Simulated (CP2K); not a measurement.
# RM1 run of CHCl2F (dichlorofluoromethane)

What is the energy change on altering one bond length of CHCl2F (dichlorofluoromethane) at RM1? 

The results are computed with CP2K 2026.2.

2 further runs of the same task are left out: 1 that didn't finish, 1 set aside as unsound or not needed.

**Measured values to compare with.**

From NIST CCCBDB, for the gas: dipole moment 1.29 D.

The runs below are set against these values where they give the same quantity.

### 1 The molecule

The species is CHCl2F (5 atoms), meant as a singlet with charge 0. SMILES: `FC(Cl)Cl`. The shape is that of a PBE0-D4/def2-TZVP optimisation.

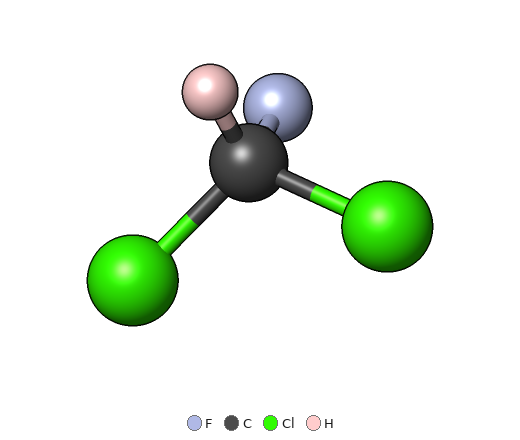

The structure, seen from a chosen angle (fluorine light blue, carbon dark grey, chlorine green, hydrogen pink).

### 2 Energy and forces at RM1

Input file molecule.xyz:

```xyz
5

F     -0.590600     0.132500     1.230400
C      0.006400     0.099400     0.030700
Cl     1.459900    -0.886800     0.126900
Cl    -1.120400    -0.525200    -1.167100
H      0.294600     1.106400    -0.262500
```

Input file gas.inp:

```
&GLOBAL
    PROJECT gas
    RUN_TYPE ENERGY_FORCE
    PRINT_LEVEL MEDIUM
&END GLOBAL

&FORCE_EVAL
    METHOD Quickstep
    &DFT
        CHARGE 0
        MULTIPLICITY 1
        &QS
            METHOD RM1
            EPS_DEFAULT 1.0E-10
            &SE
                &COULOMB
                    CUTOFF [angstrom] 50
                    RC_RANGE [angstrom] 0
                &END COULOMB
                &EXCHANGE
                    CUTOFF [angstrom] 50
                    RC_RANGE [angstrom] 0
                &END EXCHANGE
            &END SE
        &END QS
        &POISSON
            PERIODIC NONE
            POISSON_SOLVER ANALYTIC
        &END POISSON
        &SCF
            SCF_GUESS ATOMIC
            EPS_SCF 1.0E-06
            MAX_SCF 100
            ADDED_MOS 2
            &DIAGONALIZATION
                ALGORITHM STANDARD
            &END DIAGONALIZATION
            &MIXING
                METHOD DIRECT_P_MIXING
                ALPHA 0.4
            &END MIXING
        &END SCF
        &PRINT
            &MOMENTS
                PERIODIC F
                REFERENCE COM
                MAX_MOMENT 1
            &END MOMENTS
            &MO ON
                ENERGIES T
                OCCUPATION_NUMBERS T
                NDIGITS 6
                &EACH
                    QS_SCF 0
                &END EACH
                ADD_LAST NUMERIC
            &END MO
            &HIRSHFELD OFF
            &END HIRSHFELD
        &END PRINT
    &END DFT
    &SUBSYS
        &CELL
            ABC [angstrom] 10.6 10 10.4
            PERIODIC NONE
        &END CELL
        &TOPOLOGY
            COORD_FILE_NAME molecule.xyz
            COORD_FILE_FORMAT XYZ
            &CENTER_COORDINATES
            &END CENTER_COORDINATES
        &END TOPOLOGY
    &END SUBSYS
    &PRINT
        &FORCES ON
        &END FORCES
    &END PRINT
&END FORCE_EVAL
```

On the command line:

```console
$ OMP_NUM_THREADS=1 cp2k.psmp -i gas.inp -o gas.out
```

The program printed:

```text
CP2K| version string:                                       CP2K version 2026.2
[...]
 GLOBAL| Method name                                                        CP2K
[...]
 GLOBAL| Run type                                                   ENERGY_FORCE
[...]
                             - Atoms:                                          5
[...]
                             - Spherical basis functions:                     17
[...]
 Number of electrons:                                                         26
[...]
     1 P_Mix/Diag. 0.40E+00    0.0     0.76158106       -47.8324493036 -4.78E+01
[...]
    17 DIIS/Diag.  0.18E-06    0.0     0.00000043       -51.2668880215 -1.36E-11
  *** SCF run converged in    17 steps ***
  Core-core repulsion energy [eV]:                           1579.07397968047439
  Core Hamiltonian energy [eV]:                             -2302.29941863005934
  Two-electron integral energy [eV]:                        -1343.63506026758637
  Electronic energy [eV]:                                   -2974.11694876385263
  Total energy [eV]:                                        -1395.04296908337824
  Atomic reference energy [eV]:                              1392.36715727518822
  Heat of formation [kcal/mol]:                               -61.70569108085419
[...]
 SE_DIPOLE| Moment [Debye]         -0.37247713      -1.58084583       0.30098690
 SE_DIPOLE| Derivative [a.u.]       0.00000000       0.00000000       0.00000000
 ENERGY| Total FORCE_EVAL ( QS ) energy [hartree]            -51.266888021472845
 FORCES| Atomic forces [hartree/bohr]
 FORCES|   Atom     x               y               z               |f|
 FORCES|      1  4.28179426E-03 -3.72486611E-03 -9.58116732E-03   1.11358501E-02
 FORCES|      2 -1.32229896E-02  1.17401841E-02  2.96492580E-02   3.45218464E-02
 FORCES|      3  1.39052135E-02 -1.51302360E-02 -8.24997893E-04   2.05659823E-02
 FORCES|      4 -1.06551881E-02 -1.16835348E-02 -1.31404431E-02   2.05598945E-02
 FORCES|      5  5.69116983E-03  1.87984528E-02 -6.10264972E-03   2.05672938E-02
 FORCES| Sum     8.32667268E-17 -1.33226763E-15  5.48172618E-16
 FORCES| Total atomic force                                       1.44303971E-15
[...]
```

Wall time 1.2 s (1 thread of AMD EPYC 7R43 (Zen 3), shared host); peak memory 0.18 GiB.

### 3 The distorted shape

Input file molecule.xyz:

```xyz
5

F     -1.099314     0.477662     1.196731
C     -0.502314     0.444562    -0.002969
Cl     1.459900    -0.886800     0.126900
Cl    -1.629114    -0.180038    -1.200769
H     -0.214114     1.451562    -0.296169
```

Input file gas.inp:

```
&FORCE_EVAL
  METHOD QUICKSTEP
  &DFT
    &QS
      METHOD RM1
      EPS_DEFAULT 1.0E-10
      &SE
        &COULOMB
          CUTOFF [angstrom] 50
          RC_RANGE [angstrom] 0
        &END
        &EXCHANGE
          CUTOFF [angstrom] 50
          RC_RANGE [angstrom] 0
        &END
      &END
    &END
    &POISSON
      PERIODIC NONE
      POISSON_SOLVER ANALYTIC
    &END
    &SCF
      SCF_GUESS ATOMIC
      EPS_SCF 1.0E-06
      MAX_SCF 100
      ADDED_MOS 2
      &DIAGONALIZATION
        ALGORITHM STANDARD
      &END
      &MIXING
        METHOD DIRECT_P_MIXING
        ALPHA 0.4
      &END
    &END
    &PRINT
      &MOMENTS
        PERIODIC F
        REFERENCE COM
        MAX_MOMENT 1
      &END
      &MO ON
        ENERGIES T
        OCCUPATION_NUMBERS T
        NDIGITS 6
        &EACH
          QS_SCF 0
        &END
        ADD_LAST NUMERIC
      &END
      &HIRSHFELD OFF
      &END
    &END
  &END
  &SUBSYS
    &CELL
      ABC 11.1 10.3 10.4
      PERIODIC NONE
    &END
    &TOPOLOGY
      COORD_FILE_NAME molecule.xyz
      COORD_FILE_FORMAT XYZ
      &CENTER_COORDINATES
      &END
    &END
  &END
  &PRINT
    &FORCES ON
    &END
  &END
&END
&GLOBAL
  PROJECT_NAME gas
  RUN_TYPE ENERGY_FORCE
  PRINT_LEVEL MEDIUM
&END
```

On the command line:

```console
$ OMP_NUM_THREADS=1 cp2k.psmp -i gas.inp -o gas.out
```

The program printed:

```text
CP2K| version string:                                       CP2K version 2026.2
[...]
 GLOBAL| Method name                                                        CP2K
[...]
 GLOBAL| Run type                                                   ENERGY_FORCE
[...]
                             - Atoms:                                          5
[...]
                             - Spherical basis functions:                     17
[...]
 Number of electrons:                                                         26
[...]
     1 P_Mix/Diag. 0.40E+00    0.0     0.78936073       -47.9538279522 -4.80E+01
[...]
    19 DIIS/Diag.  0.13E-06    0.0     0.00000048       -51.2012371072 -2.30E-11
  *** SCF run converged in    19 steps ***
  Core-core repulsion energy [eV]:                           1450.66857665144107
  Core Hamiltonian energy [eV]:                             -2302.71844693078765
  Two-electron integral energy [eV]:                        -1082.41329315079656
  Electronic energy [eV]:                                   -2843.92509350618593
  Total energy [eV]:                                        -1393.25651685474486
  Atomic reference energy [eV]:                              1392.36715727518822
  Heat of formation [kcal/mol]:                               -20.50912074905503
[...]
 SE_DIPOLE| Moment [Debye]          2.37340934      -3.10966045       0.61665368
 SE_DIPOLE| Derivative [a.u.]       0.00000000       0.00000000       0.00000000
 ENERGY| Total FORCE_EVAL ( QS ) energy [hartree]            -51.201237107206524
 FORCES| Atomic forces [hartree/bohr]
 FORCES|   Atom     x               y               z               |f|
 FORCES|      1  3.41809825E-02 -1.64677958E-02 -3.53720517E-02   5.18720532E-02
 FORCES|      2  1.47136563E-02 -2.58060707E-02  4.44368375E-02   5.34516369E-02
 FORCES|      3 -8.02036756E-02  5.24637708E-02 -3.72845427E-03   9.59113038E-02
 FORCES|      4  6.52207347E-03 -1.33983126E-02 -2.29550432E-03   1.50771869E-02
 FORCES|      5  2.47869634E-02  3.20840826E-03 -3.04082712E-03   2.51780473E-02
 FORCES| Sum     1.02695630E-15  2.22044605E-16 -5.55111512E-17
 FORCES| Total atomic force                                       1.05215233E-15
[...]
```

Run time: 1.1 s. Hardware: 1 thread of AMD EPYC 7R43 (Zen 3), shared host; peak memory 0.18 GiB.

### 4 Results

Level: RM1.

| quantity | value |
| --- | --- |
| first shape: total energy | -51.26689 Eh |
| first shape: dipole moment | 1.65 D |
| first shape: HOMO energy | -11.86 eV |
| first shape: LUMO energy | -0.94 eV |
| first shape: HOMO–LUMO gap | 10.92 eV |
| first shape: heat of formation at this unrelaxed shape | -61.7 kcal/mol |
| first shape: largest force on an atom | 1.775 eV/Å |
| distorted shape: total energy | -51.20124 Eh |
| distorted shape: dipole moment | 3.96 D |
| distorted shape: HOMO energy | -11.12 eV |
| distorted shape: LUMO energy | -2.83 eV |
| distorted shape: HOMO–LUMO gap | 8.28 eV |
| distorted shape: heat of formation at this unrelaxed shape | -20.5 kcal/mol |
| distorted shape: largest force on an atom | 4.932 eV/Å |
| energy change with the C2–Cl3 bond stretched from 1.759 to 2.375 Å | 1.786 eV |

In words: With the C2–Cl3 bond stretched from 1.759 to 2.375 Å the energy rises by 1.79 eV (41 kcal/mol). The first shape isn't relaxed at this level, so the change isn't measured from a minimum. The largest force (first shape) is 1.78 eV/Å: the shape isn't a stationary point for this species at this level. The measured dipole moment is 1.29 D (NIST CCCBDB); the computed value is 0.36 D (28 %) too high.
